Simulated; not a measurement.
**Pa³⁺: atomic calculation**

- system: the Pa³⁺ ion in the configuration [Rn] 5f2 (open shells shared over both j by 2j + 1).
- method: Dirac Kohn-Sham, PBE, spin-unpolarised, spherical densities, point nucleus (the in-house radial solver)

The input:
```
Z 91
configuration [Rn] 5f2 7s0 6d0
relativity Dirac
functional pbe,pbe
spin unpolarised
j_filling average
nucleus point
c 137.035999084
```

Energies in input and log are in hartree, lengths in bohr.

Hardware: 1 CPU thread, shared host.

Launched within a batch (the task file carries these settings):
```bash
python <driver script> task.json out
```

Output:
```
1s1/2   1   2.0000       -4145.92047929
2s1/2   1   2.0000        -771.69116508
2p1/2   1   2.0000        -743.67958354
2p3/2   1   4.0000        -610.36737971
3s1/2   1   2.0000        -194.63522308
3p1/2   1   2.0000        -181.95278743
3p3/2   1   4.0000        -151.32485867
3d3/2   1   4.0000        -131.24580406
3d5/2   1   6.0000        -124.99979080
4s1/2   1   2.0000         -49.82003100
4p1/2   1   2.0000         -44.13381614
4p3/2   1   4.0000         -36.19491369
4d3/2   1   4.0000         -27.13931659
4d5/2   1   6.0000         -25.67581702
4f5/2   1   6.0000         -13.78746685
4f7/2   1   8.0000         -13.41023577
5s1/2   1   2.0000         -11.59315171
5p1/2   1   2.0000          -9.41132128
5p3/2   1   4.0000          -7.56498071
5d3/2   1   4.0000          -4.38224024
5d5/2   1   6.0000          -4.11015254
5f5/2   1   0.8571          -0.90059975
5f7/2   1   1.1429          -0.87295552
6s1/2   1   2.0000          -2.48326411
6p1/2   1   2.0000          -1.85515008
6p3/2   1   4.0000          -1.54485315
7s1/2   1   0.0000          -0.78572394
6d3/2   1   0.0000          -0.82015437
6d5/2   1   0.0000          -0.79176381
Etot -27300.673485793366
Ekin 33308.462682250945
Encl -70272.16465404312
Eh 10131.575051693631
Exc -468.5465656948178
err 8.540100630177894e-09
it 15
```

Orbitals:

| orbital | occupation | energy (eV) | ⟨r⟩ (bohr) | outer maximum (bohr) |
| --- | --- | --- | --- | --- |
| 1s | 2 | −112816.2 | 0.01386 | 0.00827 |
| 2s | 2 | −20998.8 | 0.05744 | 0.0493 |
| 2p1/2 | 2 | −20236.6 | 0.04660 | 0.0353 |
| 2p3/2 | 4 | −16608.9 | 0.05670 | 0.0441 |
| 3s | 2 | −5296.3 | 0.1495 | 0.139 |
| 3p1/2 | 2 | −4951.2 | 0.1406 | 0.129 |
| 3p3/2 | 4 | −4117.8 | 0.1588 | 0.146 |
| 3d3/2 | 4 | −3571.4 | 0.1370 | 0.113 |
| 3d5/2 | 6 | −3401.4 | 0.1424 | 0.117 |
| 4s | 2 | −1355.7 | 0.3256 | 0.310 |
| 4p1/2 | 2 | −1200.9 | 0.3242 | 0.306 |
| 4p3/2 | 4 | −984.914 | 0.3605 | 0.340 |
| 4d3/2 | 4 | −738.498 | 0.3579 | 0.328 |
| 4d5/2 | 6 | −698.675 | 0.3688 | 0.338 |
| 4f5/2 | 6 | −375.176 | 0.3597 | 0.289 |
| 4f7/2 | 8 | −364.911 | 0.3651 | 0.293 |
| 5s | 2 | −315.466 | 0.6826 | 0.647 |
| 5p1/2 | 2 | −256.095 | 0.7117 | 0.667 |
| 5p3/2 | 4 | −205.854 | 0.7909 | 0.739 |
| 5d3/2 | 4 | −119.247 | 0.8915 | 0.803 |
| 5d5/2 | 6 | −111.843 | 0.9199 | 0.826 |
| 6s | 2 | −67.573 | 1.505 | 1.39 |
| 6p1/2 | 2 | −50.481 | 1.676 | 1.51 |
| 6p3/2 | 4 | −42.038 | 1.886 | 1.70 |
| 5f5/2 | 0.857 | −24.507 | 1.475 | 1.10 |
| 5f7/2 | 1.143 | −23.754 | 1.510 | 1.12 |
| 6d3/2 | 0 | −22.318 | 2.560 | 2.21 |
| 6d5/2 | 0 | −21.545 | 2.642 | 2.29 |
| 7s | 0 | −21.381 | 3.346 | 3.13 |

Slater integrals of the outer shells (hartree):

```
       integral   value
F0(5f7/2,5f7/2)  0.6041
F2(5f7/2,5f7/2)  0.2964
F4(5f7/2,5f7/2)  0.1912
F6(5f7/2,5f7/2)  0.1394
F0(5f7/2,5f5/2)  0.6111
F2(5f7/2,5f5/2)  0.3000
F4(5f7/2,5f5/2)  0.1936
F6(5f7/2,5f5/2)  0.1412
```

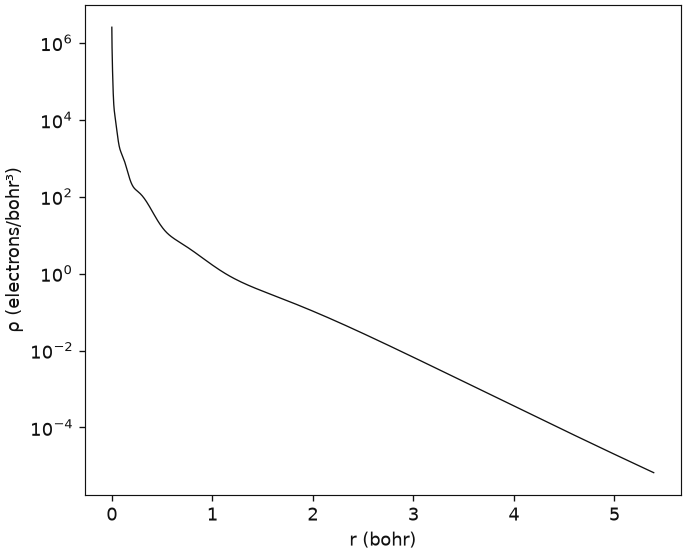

The electron density ρ(r) on a logarithmic scale. The density falls from 2.6×10⁶ electrons/bohr³ at the inner end (r = 0.00055 bohr) to 0.001 at r = 3.65 bohr, a common measure of the size of an atom or ion. The steps in the slope mark the shells; the radial density has its minima at 0.018, 0.075 and 0.21 bohr.

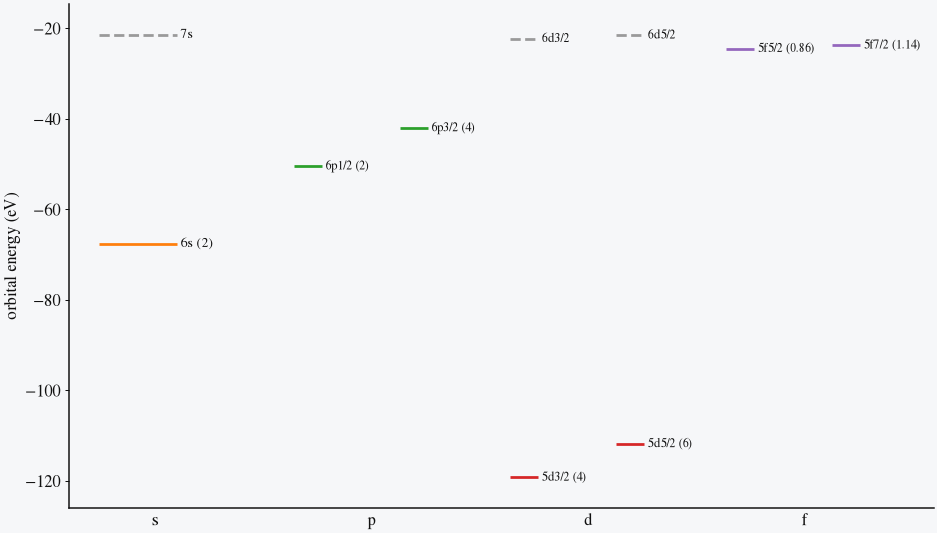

The outer levels are drawn (occupations in brackets, the lower j at the left of each column, empty levels dashed). The highest occupied level is 5f7/2 at −23.8 eV. The highest 4 occupied levels, from the top down, are 5f7/2 (−23.8 eV), 5f5/2 (−24.5 eV), 6p3/2 (−42.0 eV), 6p1/2 (−50.5 eV). The lowest empty level drawn is 6d3/2 at −22.3 eV. Spin-orbit splittings: 6d 0.773 eV, 5f 0.752 eV, 6p 8.44 eV, 5d 7.40 eV.

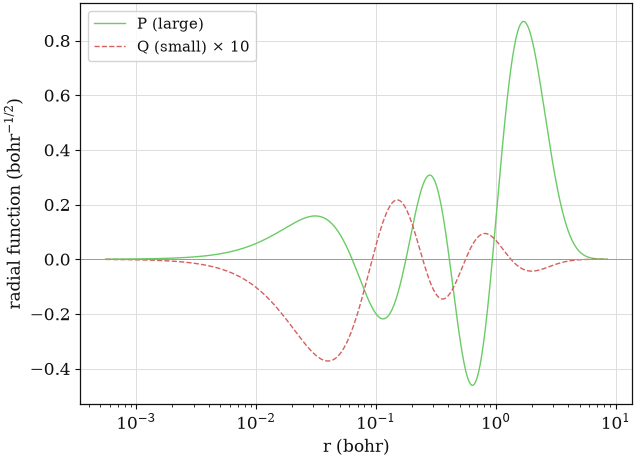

The large and small radial components of the 6p3/2 spinor. The spinor has κ = −2: the large component has l = 1 and 4 radial nodes (r = 0.0631, 0.177, 0.409 and 0.934 bohr), the small one has l = 2. The small component carries 0.018 % of the norm; ⟨r⟩ = 1.89 bohr and the eigenvalue is −42.0 eV.

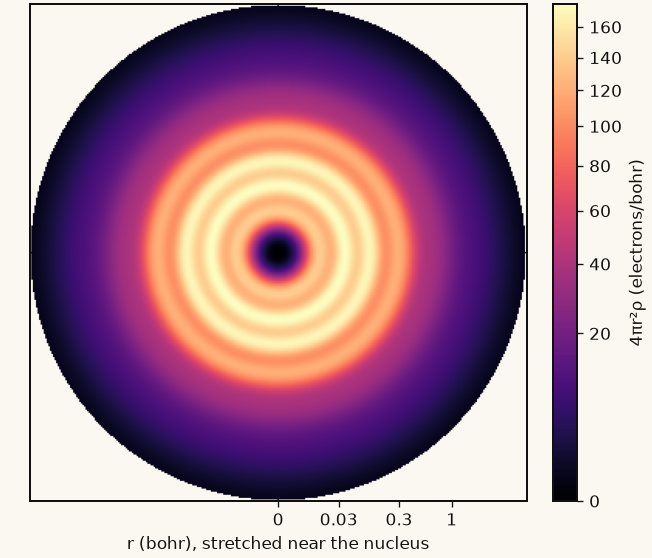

The radial density 4πr²ρ as a disc about the nucleus, with the radius drawn as r to the power 0.3. There are 4 maxima, at r = 0.00896, 0.0426, 0.120 and 0.298 bohr, parted by minima at 0.0184, 0.0752 and 0.213 bohr, inside which lie 2.1, 10.9 and 30.2 electrons. The configuration has 6 principal shells, so not every shell has a maximum of its own.

Results in brief:

- outcome: converged
- total energy: −27300.6735 hartree
- kinetic energy: 33308.4627 hartree
- electron–nucleus energy: −70272.1647 hartree
- Hartree energy: 10131.5751 hartree
- exchange–correlation energy: −468.546566 hartree
- radius at density 0.001 e/bohr³: 3.65 bohr
- SCF iterations: 15

The run behind this needed 0.2 s on one thread (processor not recorded).
